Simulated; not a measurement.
# LiPd2N3: from a guess to a relaxed structure, part 2 of 3

Where does this trial cell of LiPd2N3 go when cell and atoms are let free?

DFT PBE, scalar-relativistic, plane waves, PAW. Earlier steps stand in the parts before.

## (4) Rough relaxation on the coarse mesh

File input.yaml:

```yaml
crystal:
  lattice:
    - [2.37356407, -3.96948396, 0.0]
    - [2.37356407, 3.96948396, 0.0]
    - [0.0, 0.0, 3.71137816]
  atoms:
    - { symbol: Li, position: [0.5, 0.5, 0.0] }
    - { symbol: Pd, position: [0.0, 0.5, 0.5] }
    - { symbol: Pd, position: [0.5, 0.0, 0.5] }
    - { symbol: "N", position: [0.1610669, 0.8389331, 0.0] }
    - { symbol: "N", position: [0.8389331, 0.1610669, 0.0] }
    - { symbol: "N", position: [0.0, 0.0, 0.5] }
basis:
  ecutwfc: 420
kpoints:
  mp_grid: { grid: [4, 4, 6] }
hamiltonian:
  xc: pbe
scf:
  occupations: { method: gaussian, width: 0.1 }
  lower_state_search: "off"
output:
  forces: true
  stress: true
  eigenvalues: true
relax:
  adjacent_minimum: "off"
  f_tol: 0.04
  max_steps: 70
  cell: { stress_tol: 0.4 }
```

Command:

```console
dft run input.yaml --threads 1 --pin off --max-ram 2560MiB --backend cpu --events-out ev --progress --plain --runs-dir out
```

The log of the run:

```text
Warning: RAYON_NUM_THREADS=1 ignored (pool sized by the plan → 1); use --threads N
Engine: dft, x86_64-unknown-linux-gnu
Pseudopotentials: kind: paw
Pseudopotential: Li, paw, valence charge 3, recommended cutoff 420 eV (normal), Li.paw
Pseudopotential: Pd, paw, valence charge 18, recommended cutoff 420 eV (normal), Pd.paw
Pseudopotential: N, paw, valence charge 5, recommended cutoff 420 eV (normal), N.paw
Functional definition: PBE
  parameter kappa = 0.804
  parameter beta = 0.06672455060314922
  exchange = pbe_x(kappa = kappa, mu = beta*pi^2/3)
  correlation = pbe_c(beta = beta)
Crystal: 6 atoms, lattice volume = 69.936 Å³
Basis set: ecut = 420 eV, 1347 PW (Γ), exchange–correlation on 64×64×50 points (8 copies of the dense FFT grid, shifted against one another)
Bands: 33, of which v1, the nominal top of the filled ones, is band 27 counted from 1 (26 counted from 0)
Symmetry: 8 space group operations
Space group: Cmmm (ITA 65), of the structure as read, at distance tolerance 4.1e-5 Å
k-points: 28 of 96
Non-local potential: Li, projectors of the file, l = 0: 3, l = 1: 2, l = 2: 1
Non-local potential: Pd, projectors of the file, l = 0: 2, l = 1: 2, l = 2: 2, l = 3: 1
Non-local potential: N, projectors of the file, l = 0: 2, l = 1: 2, l = 2: 1
PAW form: soft (Blöchl's): semilocal exchange-correlation on the pseudo side does not see the compensation charge
PAW one-centre angular grid: Li, 110 points (default); XC on 64 Gauss nodes
PAW one-centre angular grid: Pd, 590 points (default); XC on 64 Gauss nodes
PAW one-centre angular grid: N, 110 points (default); XC on 64 Gauss nodes
Initial density: superposition of atomic densities (neutral atoms: chi_scale 0, normalization atom), corrected by the library's trained network
Initial wavefunctions: pseudopotential atomic-orbital guess
Functional: x = pbe(κ = 0.804, μ = 0.2195149727645171), c = pbe(β = 0.06672455060314922)
SCF iter   1: F=—  HF=-15293.249884 eV  |F-HF|=—  |Δ(HF+E_count)|=         —  Δρ=1.01e-2  dr2=2.47e-2  ethr=1.77e-3  ⟨swp⟩=5.2  Hψ=3563  notcnv=0
preconditioner: auto → LDOS  [metal: Δε(μ)=0.029 eV  Ē_g=7.371 eV  σ=0.100 eV  W_gap=0.16  n_scr=20 (ndim 8)  ℏωp=26.6 eV  f_vac=0.013  D(μ)=3.82/eV (n_scr^D=34)  β→1.0]
SCF iter   2: F=—  HF=-15293.246197 eV  |F-HF|=—  |Δ(HF+E_count)|=   3.69e-3  Δρ=2.85e-3  dr2=2.50e-3  ethr=4.58e-5  ⟨swp⟩=2.9  Hψ=1930  notcnv=0
SCF iter   3: F=—  HF=-15293.245463 eV  |F-HF|=—  |Δ(HF+E_count)|=   7.34e-4  Δρ=6.39e-4  dr2=2.10e-4  ethr=4.63e-6  ⟨swp⟩=2.0  Hψ=1601  notcnv=0
SCF iter   4: F=—  HF=-15293.245434 eV  |F-HF|=—  |Δ(HF+E_count)|=   3.00e-5  Δρ=1.08e-4  dr2=5.03e-6  ethr=3.88e-7  ⟨swp⟩=2.4  Hψ=1470  notcnv=0
SCF iter   5: F=—  HF=-15293.245400 eV  |F-HF|=—  |Δ(HF+E_count)|=   3.33e-5  Δρ=4.38e-5  dr2=1.27e-6  ethr=9.32e-9  ⟨swp⟩=2.0  Hψ=1446  notcnv=0
SCF iter   6: F=-15293.245400 eV  HF=-15293.245400 eV  |F-HF|=9.01e-9  |Δ(HF+E_count)|=   8.43e-8  Δρ=6.09e-6  dr2=8.62e-9  ethr=1.85e-10  ⟨swp⟩=5.1  Hψ=3875  notcnv=0
SCF 1 converged in 6 iterations: F = -15293.245400 eV  dr2 = 8.62e-9
relax step   1: F+E_penalty+E_count = -15293.24540010 eV  Δ(F+E_penalty+E_count) = +0.000e0 eV  max|allowed force component| = 9.039e-1 eV/Å  Δτ_max = 0.0000 Å  P = +0.375 GPa  Ω = 69.936 Å³  (6 SCF iters, dr2 threshold 1.00e-7 eV, accepted)
Crystal: 6 atoms, lattice volume = 69.594 Å³
Basis set: ecut = 420 eV, 1361 PW (Γ), exchange–correlation on 64×64×50 points (8 copies of the dense FFT grid, shifted against one another)
Initial density: handed on by an earlier stage of this run
Initial wavefunctions: those handed on with the density
iter 1 solved again at ethr=6.13e-4 eV; its pass at ethr=3.10e-3 eV (dr2=3.31e-1 eV) is discarded
SCF iter   1: F=—  HF=-15294.043968 eV  |F-HF|=—  |Δ(HF+E_count)|=         —  Δρ=2.07e-2  dr2=3.29e-1  ethr=6.13e-4  ⟨swp⟩=1.0  Hψ=4432  notcnv=0
preconditioner: auto → LDOS  [metal: Δε(μ)=0.017 eV  Ē_g=7.461 eV  σ=0.100 eV  W_gap=0.09  n_scr=22 (ndim 8)  ℏωp=26.7 eV  f_vac=0.012  D(μ)=4.55/eV (n_scr^D=44)  β→1.0]
SCF iter   2: F=—  HF=-15294.008574 eV  |F-HF|=—  |Δ(HF+E_count)|=   3.54e-2  Δρ=5.17e-3  dr2=1.56e-2  ethr=6.10e-4  ⟨swp⟩=2.0  Hψ=1063  notcnv=0
SCF iter   3: F=—  HF=-15294.008812 eV  |F-HF|=—  |Δ(HF+E_count)|=   2.38e-4  Δρ=3.41e-3  dr2=7.44e-3  ethr=2.89e-5  ⟨swp⟩=2.8  Hψ=1827  notcnv=0
SCF iter   4: F=—  HF=-15294.007559 eV  |F-HF|=—  |Δ(HF+E_count)|=   1.25e-3  Δρ=5.07e-4  dr2=1.42e-4  ethr=1.38e-5  ⟨swp⟩=2.7  Hψ=1631  notcnv=0
SCF iter   5: F=—  HF=-15294.007506 eV  |F-HF|=—  |Δ(HF+E_count)|=   5.31e-5  Δρ=1.88e-4  dr2=2.34e-5  ethr=2.63e-7  ⟨swp⟩=2.2  Hψ=1446  notcnv=0
SCF iter   6: F=—  HF=-15294.007503 eV  |F-HF|=—  |Δ(HF+E_count)|=   3.19e-6  Δρ=4.34e-5  dr2=1.47e-6  ethr=4.33e-8  ⟨swp⟩=2.4  Hψ=1519  notcnv=0
SCF iter   7: F=-15294.007503 eV  HF=-15294.007503 eV  |F-HF|=5.97e-9  |Δ(HF+E_count)|=   6.86e-8  Δρ=8.32e-6  dr2=2.62e-8  ethr=1.11e-9  ⟨swp⟩=5.6  Hψ=3419  notcnv=0
SCF 2 converged in 7 iterations: F = -15294.007503 eV  dr2 = 2.62e-8
relax step   2: F+E_penalty+E_count = -15294.00750276 eV  Δ(F+E_penalty+E_count) = -7.621e-1 eV  max|allowed force component| = 8.747e-1 eV/Å  Δτ_max = 0.0665 Å  P = -2.781 GPa  Ω = 69.594 Å³  energy of the carried Pulay correction = +8.339e-4 eV  (7 SCF iters, dr2 threshold 6.00e-7 eV, accepted)
Crystal: 6 atoms, lattice volume = 65.849 Å³
Basis set: ecut = 420 eV, 1299 PW (Γ), exchange–correlation on 64×64×50 points (8 copies of the dense FFT grid, shifted against one another)
iter 1 solved again at ethr=2.32e-3 eV; its pass at ethr=3.10e-3 eV (dr2=1.25e0 eV) is discarded
SCF iter   1: F=—  HF=-15294.691833 eV  |F-HF|=—  |Δ(HF+E_count)|=         —  Δρ=4.02e-2  dr2=1.25e0  ethr=2.32e-3  ⟨swp⟩=1.0  Hψ=4610  notcnv=0
preconditioner: auto → LDOS  [metal: Δε(μ)=0.032 eV  Ē_g=7.920 eV  σ=0.100 eV  W_gap=0.18  n_scr=22 (ndim 8)  ℏωp=27.5 eV  f_vac=0.011  D(μ)=4.42/eV (n_scr^D=44)  β→1.0]
SCF iter   2: F=—  HF=-15294.532209 eV  |F-HF|=—  |Δ(HF+E_count)|=   1.60e-1  Δρ=1.30e-2  dr2=8.73e-2  ethr=2.32e-3  ⟨swp⟩=2.0  Hψ=1078  notcnv=0
SCF iter   3: F=—  HF=-15294.527394 eV  |F-HF|=—  |Δ(HF+E_count)|=   4.82e-3  Δρ=7.54e-3  dr2=3.43e-2  ethr=1.62e-4  ⟨swp⟩=2.1  Hψ=1656  notcnv=0  defer=22
SCF iter   4: F=—  HF=-15294.521305 eV  |F-HF|=—  |Δ(HF+E_count)|=   6.09e-3  Δρ=1.20e-3  dr2=7.81e-4  ethr=6.34e-5  ⟨swp⟩=2.4  Hψ=1298  notcnv=0  defer=23
SCF iter   5: F=—  HF=-15294.521270 eV  |F-HF|=—  |Δ(HF+E_count)|=   3.49e-5  Δρ=1.73e-4  dr2=1.39e-5  ethr=1.45e-6  ⟨swp⟩=2.0  Hψ=1363  notcnv=0  defer=23
SCF iter   6: F=—  HF=-15294.521293 eV  |F-HF|=—  |Δ(HF+E_count)|=   2.34e-5  Δρ=4.15e-5  dr2=6.33e-7  ethr=2.58e-8  ⟨swp⟩=2.1  Hψ=1429  notcnv=0  defer=23
SCF iter   7: F=-15294.521293 eV  HF=-15294.521293 eV  |F-HF|=8.95e-9  |Δ(HF+E_count)|=   1.34e-7  Δρ=9.80e-6  dr2=4.24e-8  ethr=1.11e-9  ⟨swp⟩=7.8  Hψ=3879  notcnv=0
SCF 3 converged in 7 iterations: F = -15294.521293 eV  dr2 = 4.24e-8
relax step   3: F+E_penalty+E_count = -15294.52129345 eV  Δ(F+E_penalty+E_count) = -5.138e-1 eV  max|allowed force component| = 5.082e-1 eV/Å  Δτ_max = 0.1304 Å  P = +3.756 GPa  Ω = 65.849 Å³  energy of the carried Pulay correction = +1.023e-2 eV  (7 SCF iters, dr2 threshold 6.00e-7 eV, accepted)
[... from here on, the SCF cycles and remarks between the steps are left out ...]
relax step   4: F+E_penalty+E_count = -15294.77943618 eV  Δ(F+E_penalty+E_count) = -2.581e-1 eV  max|allowed force component| = 2.268e-1 eV/Å  Δτ_max = 0.1522 Å  P = +2.520 GPa  Ω = 65.909 Å³  energy of the carried Pulay correction = +1.008e-2 eV  (7 SCF iters, dr2 threshold 6.00e-7 eV, accepted)
relax step   5: F+E_penalty+E_count = -15294.86653801 eV  Δ(F+E_penalty+E_count) = -8.710e-2 eV  max|allowed force component| = 6.106e-2 eV/Å  Δτ_max = 0.1438 Å  P = -0.142 GPa  Ω = 65.831 Å³  energy of the carried Pulay correction = +1.028e-2 eV  (7 SCF iters, dr2 threshold 6.00e-7 eV, accepted)
relax step   6: F+E_penalty+E_count = -15294.87002877 eV  Δ(F+E_penalty+E_count) = -3.491e-3 eV  max|allowed force component| = 5.096e-2 eV/Å  Δτ_max = 0.0330 Å  P = -0.220 GPa  Ω = 66.132 Å³  energy of the carried Pulay correction = +9.503e-3 eV  (6 SCF iters, dr2 threshold 6.00e-7 eV, accepted)
relax step   7: F+E_penalty+E_count = -15294.87187128 eV  Δ(F+E_penalty+E_count) = -1.843e-3 eV  max|allowed force component| = 4.244e-3 eV/Å  Δτ_max = 0.0158 Å  P = +0.096 GPa  Ω = 65.964 Å³  energy of the carried Pulay correction = +9.936e-3 eV  (5 SCF iters, dr2 threshold 6.00e-7 eV, accepted)
relax step   8: F+E_penalty+E_count = -15294.93186419 eV  Δ(F+E_penalty+E_count) = -5.999e-2 eV  max|allowed force component| = 4.110e-3 eV/Å  Δτ_max = 0.0000 Å  P = +1.193 GPa  Ω = 65.964 Å³  stress off target by 3.47e0 GPa  SCF on the basis re-selected at this cell (its energy is not comparable with the rows above)  (7 SCF iters)
relax step   9: F+E_penalty+E_count = -15294.94829993 eV  Δ(F+E_penalty+E_count) = -1.644e-2 eV  max|allowed force component| = 2.091e-3 eV/Å  Δτ_max = 0.0008 Å  P = +0.521 GPa  Ω = 66.114 Å³  energy of the carried Pulay correction = -4.287e-4 eV  (6 SCF iters, dr2 threshold 6.00e-7 eV, accepted)
relax step  10: F+E_penalty+E_count = -15294.95161900 eV  Δ(F+E_penalty+E_count) = -3.319e-3 eV  max|allowed force component| = 2.434e-3 eV/Å  Δτ_max = 0.0023 Å  P = +0.033 GPa  Ω = 66.249 Å³  energy of the carried Pulay correction = -8.129e-4 eV  (6 SCF iters, dr2 threshold 6.00e-7 eV, accepted)
iter 1 solved again at ethr=1.19e-7 eV; its pass at ethr=3.10e-3 eV (dr2=6.41e-5 eV) is discarded
SCF iter   1: F=—  HF=-15294.953563 eV  |F-HF|=—  |Δ(HF+E_count)|=         —  Δρ=2.39e-4  dr2=2.76e-6  ethr=1.19e-7  ⟨swp⟩=3.0  Hψ=5728  notcnv=0
preconditioner: auto → LDOS  [metal: Δε(μ)=0.023 eV  Ē_g=7.855 eV  σ=0.100 eV  W_gap=0.13  n_scr=22 (ndim 8)  ℏωp=27.4 eV  f_vac=0.017  D(μ)=5.10/eV (n_scr^D=56)  β→1.0]
SCF iter   2: F=—  HF=-15294.953837 eV  |F-HF|=—  |Δ(HF+E_count)|=   2.74e-4  Δρ=3.01e-5  dr2=2.54e-7  ethr=5.12e-9  ⟨swp⟩=2.0  Hψ=1433  notcnv=0
SCF iter   3: F=—  HF=-15294.953837 eV  |F-HF|=—  |Δ(HF+E_count)|=   5.76e-8  Δρ=1.00e-5  dr2=4.31e-8  ethr=4.71e-10  ⟨swp⟩=2.0  Hψ=1655  notcnv=0
SCF iter   4: F=-15294.953837 eV  HF=-15294.953837 eV  |F-HF|=6.31e-10  |Δ(HF+E_count)|=   4.29e-9  Δρ=1.80e-6  dr2=1.20e-9  ethr=7.11e-12  ⟨swp⟩=2.5  Hψ=3617  notcnv=0
SCF 11 converged in 4 iterations: F = -15294.953837 eV  dr2 = 1.20e-9
relax step  11: F+E_penalty+E_count = -15294.95383723 eV  Δ(F+E_penalty+E_count) = -2.218e-3 eV  max|allowed force component| = 2.170e-3 eV/Å  Δτ_max = 0.0000 Å  P = +0.074 GPa  Ω = 66.249 Å³  stress off target by 3.83e-1 GPa  SCF on the basis re-selected at this cell (its energy is not comparable with the rows above)  (4 SCF iters)
basis re-selected at this cell: Δ(F+E_penalty+E_count) = -2.218e-3 eV, ΔP = +0.041 GPa vs the last step (what re-selecting the basis moved, of the pressure what is left beyond the Pulay correction that the steps carried, after the strain that the cell walked since its last selection, with what the two solves' SCF thresholds leave and, on support functions, any second-order correction that the steps lacked; it is no measure of the basis error at this ecutwfc). This SCF's stress stands 3.83e-1 GPa from its target on what of the cell is left free (relax.cell.stress_tol is 4.00e-1 GPa) and its largest allowed force component is 2.17e-3 eV/Å (relax.f_tol is 4.00e-2 eV/Å): within both
SCF converged after 4 iterations
Free energy (F): -15294.953837 eV
Harris-Foulkes:  -15294.953837 eV  (|F-HF|=6.31e-10)
Internal energy: -15294.928314 eV  (E = F + TS)
E sigma→0 (E₀):  -15294.941075 eV
Entropy (-TS):   -0.025524 eV (-4.254 meV/atom)
Fermi energy:    12.115752 eV
--- Per-component energies (eV) ---
  E_band       = -569.940227
  E_kinetic    = 1417.619853
  E_local      = -5509.402931  (includes V_loc(G=0)·N_el)
  E_nonlocal   = 542.153559
  E_hartree    = 2180.263989
  E_xc         = -522.735685
  E_vxc        = -658.804418  (∫ρ·V_xc dr)
  E_paw        = -7898.270606  (= ΣΔE_a)
  E_vpaw       = -722.033935  (= ΣTr[D̂ρ^β])
  E_aug_tail   = 0.000739  (compensation charges beyond the density's cutoff)
  E_ewald      = -5504.557232
  E_smearing   = -0.025524  (= −TS)
  E_closure    = 0.000000  (closes the sum)
  Σ components = -15294.953837   (vs F -15294.953837, Δ=0.00e0)
--- Forces (eV/Å), atoms counted from 1 ---
  atom   1  Li    -0.00000000     0.00000000     0.00000000
  atom   2  Pd     0.00000000    -0.00000000     0.00000000
  atom   3  Pd    -0.00000000     0.00000000     0.00000000
  atom   4  N      0.00000000    -0.00217026     0.00000000
  atom   5  N      0.00000000     0.00217026     0.00000000
  atom   6  N      0.00000000     0.00000000     0.00000000
  max |Σ_I F_I| component: 1.42e-29 eV/Å
--- Stress (GPa, compression-positive) ---
        0.383281       0.000000      -0.000000
        0.000000      -0.004322       0.000000
       -0.000000       0.000000      -0.157117
  P = ⅓ Tr σ = 0.0739 GPa (0.739 kbar)
--- Band table (eV; the first three rows and the last of 28) ---
  k-point 0: bands = ["-72.8878", "-72.8747", "-38.7828", "-38.6958", "-38.6767", "-38.6333", "-38.4242", "-38.4007", "-33.3248", "-4.1856", "-1.4602", "-0.7557", "5.4737", "5.6127", "7.3236", "7.6787", "8.0815", "8.3915", "8.6957", "9.4458", "9.5166", "9.6299", "9.8143", "10.2966", "10.3554", "11.5041", "11.8238", "11.8802", "12.2759", "12.6124", "15.3808", "15.8127", "16.9302"]
  k-point 1: bands = ["-72.8874", "-72.8744", "-38.7816", "-38.7043", "-38.6846", "-38.6324", "-38.4236", "-38.4001", "-33.3239", "-3.9167", "-1.6015", "-0.8492", "5.8615", "5.9350", "6.6600", "7.6999", "8.0334", "8.2383", "8.5619", "9.0892", "9.4651", "9.6525", "9.8292", "10.3683", "10.6748", "10.8813", "11.9679", "12.0311", "12.7117", "12.9129", "15.2150", "16.2394", "17.3795"]
  k-point 2: bands = ["-72.8867", "-72.8736", "-38.7793", "-38.7212", "-38.7004", "-38.6307", "-38.4223", "-38.3990", "-33.3221", "-3.1783", "-1.8619", "-1.2827", "5.8868", "6.3853", "7.1743", "7.4032", "7.7311", "7.8361", "8.5698", "8.7875", "9.4728", "9.6578", "9.8546", "10.3513", "10.4184", "11.1966", "11.2377", "12.0297", "13.3409", "13.8447", "14.3918", "17.3677", "18.5727"]
  k-point 27: bands = ["-72.8859", "-72.8736", "-38.7804", "-38.7286", "-38.7090", "-38.6270", "-38.4314", "-38.3903", "-33.3218", "-2.1776", "-1.7980", "-1.6731", "4.0140", "5.8809", "6.8650", "7.1718", "7.4489", "7.8533", "8.9378", "9.2424", "9.2885", "9.6213", "10.4747", "10.5947", "10.6009", "10.9525", "11.2802", "12.7188", "14.0345", "14.3733", "15.2018", "15.2090", "19.5973"]
--- Relaxed structure (9 steps of the walk, 9 accepted, 2 SCFs on fresh bases) ---
  F+E_penalty+E_count = -15294.95383723 eV   max|allowed force component| = 2.170e-3 eV/Å   (the final SCF, on the basis selected at the relaxed cell)
  cell:  # Å, volume = 66.2491 Å³
    - [2.8327487586474254, -3.55940089875761, 1.6414621010129114e-33]
    - [2.8327487586474254, 3.55940089875761, -6.627366938807454e-33]
    - [-3.892635584782955e-33, -3.8655845213647214e-33, 3.285223813672687]
  atoms:
    - { symbol: Li, position: [0.5, 0.5, -1.0010035937700852e-33] }
    - { symbol: Pd, position: [7.203344684306645e-35, 0.5, 0.5] }
    - { symbol: Pd, position: [0.5, 6.150440027366135e-34, 0.5] }
    - { symbol: N, position: [0.22057893210946944, 0.7794210678905306, -5.669416581283975e-36] }
    - { symbol: N, position: [0.7794210678905306, 0.22057893210946944, 6.170415639846746e-34] }
    - { symbol: N, position: [-1.16537295927793e-18, 1.1653729592779341e-18, 0.5] }
```

Wall time 34 s (1 thread of Intel Xeon Platinum 8223CL at 3.00GHz (Skylake/Cascade Lake), shared host); peak memory 0.43 GiB.

The steps of the relaxation:

```csv
step,E - E(step 1) (eV/cell),largest force component (eV/Å),pressure (GPa),volume (Å³)
1,0.0000,0.9039,0.37,69.94
2,-0.7621,0.8747,-2.78,69.59
3,-1.2759,0.5082,3.76,65.85
4,-1.5340,0.2268,2.52,65.91
5,-1.6211,0.0611,-0.14,65.83
6,-1.6246,0.0510,-0.22,66.13
7,-1.6265,0.0042,0.10,65.96
8,-1.6865,0.0041,1.19,65.96
9,-1.7029,0.0021,0.52,66.11
10,-1.7062,0.0024,0.03,66.25
11,-1.7084,0.0022,0.07,66.25
```

Step 1 is the start. Steps 8, 11 each repeat the geometry before them on a plane-wave basis chosen anew, so the energy can jump there without any move.

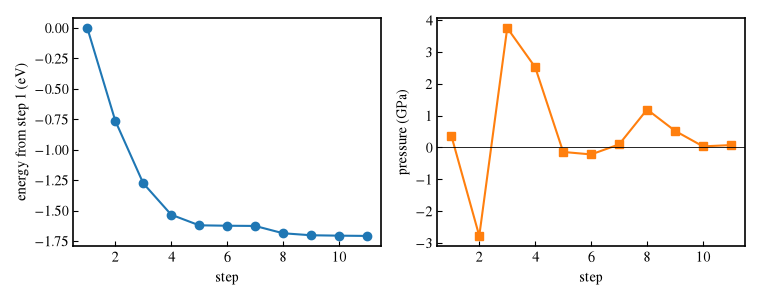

Energy and pressure along the relaxation.

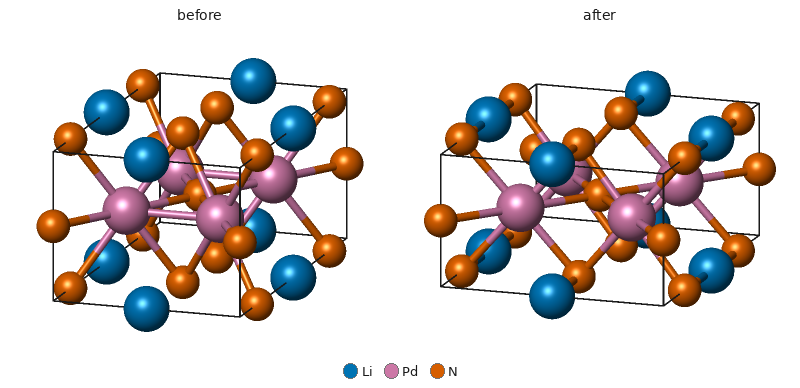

The structure before (left) and after (right) the relaxation, drawn at the same scale.

Lengths and angles in the start's conventional setting:

|  | before | after | change |
| --- | --- | --- | --- |
| a (Å) | 4.747 | 5.665 | +19.3 % |
| b (Å) | 7.939 | 7.119 | -10.3 % |
| c (Å) | 3.711 | 3.285 | -11.5 % |
| volume (Å³/atom) | 11.66 | 11.04 | -5.3 % |
| shortest distance (Å) | 2.254 | 1.989 | -11.7 % |
| space group (0.01 Å) | Cmmm | Cmmm | same |

Forces and stress were held to the start's 8 operations: a distortion of lower symmetry was not tested.

## (5) Spin check on a coarse mesh

File input.yaml:

```yaml
crystal:
  lattice:
    - [2.8327487586, -3.5594008988, 0.0]
    - [2.8327487586, 3.5594008988, 0.0]
    - [0.0, 0.0, 3.2852238137]
  atoms:
    - { symbol: Li, position: [0.5, 0.5, 0.0] }
    - { symbol: Pd, position: [0.0, 0.5, 0.5], spin: 1.0 }
    - { symbol: Pd, position: [0.5, 0.0, 0.5], spin: 1.0 }
    - { symbol: "N", position: [0.2205789321, 0.7794210679, 0.0] }
    - { symbol: "N", position: [0.7794210679, 0.2205789321, 0.0] }
    - { symbol: "N", position: [0.0, 0.0, 0.5] }
basis:
  ecutwfc: 420
kpoints:
  mp_grid: { grid: [4, 4, 6] }
hamiltonian:
  xc: pbe
scf:
  occupations: { method: gaussian, width: 0.1 }
  lower_state_search: "off"
output:
  forces: true
  stress: true
  eigenvalues: true
  populations: true
magnetization:
  spin_polarized: true
```

Command:

```console
dft run input.yaml --threads 1 --pin off --max-ram 2560MiB --backend cpu --events-out ev --progress --plain --runs-dir out
```

The log of the run (excerpt; [...] marks lines left out):

```text
[...]
SCF converged after 30 iterations
Magnetization: 0.2179 μB (27.1089 up, 26.8911 down)
Absolute magnetization: 0.4251 μB (∫|ρ↑−ρ↓|, with the PAW one-centre terms)
Spin contamination: 0.0568 ħ² per cell (⟨S²⟩ above its minimum at these occupations)
[...]
        0.000000       0.125496       0.000000
        0.000000       0.000000      -0.082870
  P = ⅓ Tr σ = 0.1629 GPa (1.629 kbar)
--- Band table (eV; the first three rows and the last of 56) ---
[...]
--- Löwdin populations: 6 sites ---
  site symbol       q [e]    m [muB]
     0     Li      2.5385    -0.0027
     1     Pd     16.7928     0.0342
     2     Pd     16.7928     0.0342
     3      N      5.9097     0.1260
     4      N      5.9097     0.1260
     5      N      5.5793    -0.0996
  spilling = 0.008836 (of n_electrons = 54.000000)
```

Run time: 16 s. Hardware: 1 thread of Intel Xeon Platinum 8223CL at 3.00GHz (Skylake/Cascade Lake), shared host; peak memory 0.45 GiB.

Site by site:

```tsv
atom	moment in the atom's sphere (μB)	Löwdin electrons
Li1	0.00	2.54
Pd2	0.04	16.79
Pd3	0.04	16.79
N4	0.09	5.91
N5	0.09	5.91
N6	-0.08	5.58
```

The Löwdin counts miss 0.48 of the 54 electrons, which the atomic orbitals do not span, so they are no charges.

The same cell is solved with trial moments on Pd. The largest site moment that stays is 0.09 μB and the cell's total 0.22 μB. The workflow keeps spin only above 0.25 μB on a site, so the next run goes without spin.

(Part 2 of 3 ends here.)
